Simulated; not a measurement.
# I on the O site in ZnO: how the atoms around it move

I on the O site in ZnO, a crystal with space group P6₃mc: charge state −1, in a supercell of 72 atoms whose total spin moment was set to 2 μB. The atoms were relaxed with r²SCAN.

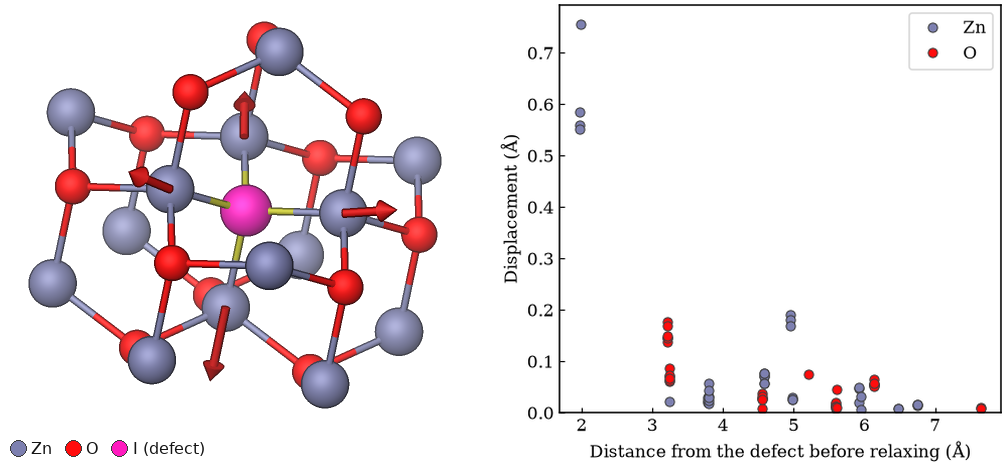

Left: the surroundings of the defect before relaxing, with arrows 2 times as long as the displacements. Right: how far each other atom moves.

The nearest neighbours of the I atom are four Zn. Their distance from it grows from 1.97 to 2.59 Å on average. They don't all do so alike: afterwards they lie between 2.56 and 2.63 Å away. I itself leaves the site's centre by 0.10 Å. The largest displacement of another atom is 0.76 Å; beyond 4.9 Å, half the shortest distance between a defect and its periodic image, no atom moves by more than 0.20 Å.

The run (relaxation of atoms, r2SCAN, spin-polarised, Zn36IO35, 72 atoms, charge -1, k-mesh 1×1×1, cutoff 500 eV) took 8.3 min on 8 threads of Arm Neoverse V2, shared host.
